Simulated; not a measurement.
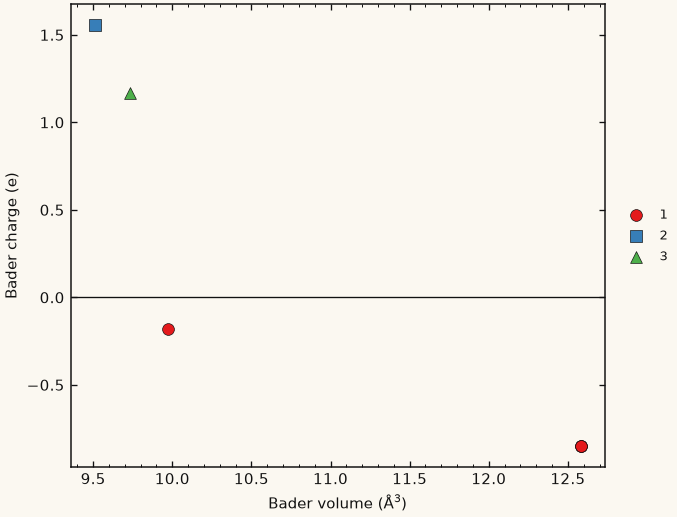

Bader charges of the atoms (positive: electrons lost), against the volumes of their basins.

The material is MgZnO$_{4}$, space group P-6m2 (No. 187), 6 atoms in the cell.

Method: DFT PBE, scalar-relativistic, plane waves, PAW, spin-polarised, 12×12×12 k mesh, 420 eV cutoff.

> Which number is which element?

1 is O; 2 is Mg; 3 is Zn. The Bader charges are Mg +1.56 e, Zn +1.17 e and O from −0.85 to −0.18 e.

The structure is an invented one, so it need not be a known or stable phase.

Time and hardware: the run behind this (2 SCF iterations) took 3.2 min of wall time on one thread of Intel Xeon Platinum 8488C (Sapphire Rapids). Shared host; development build.
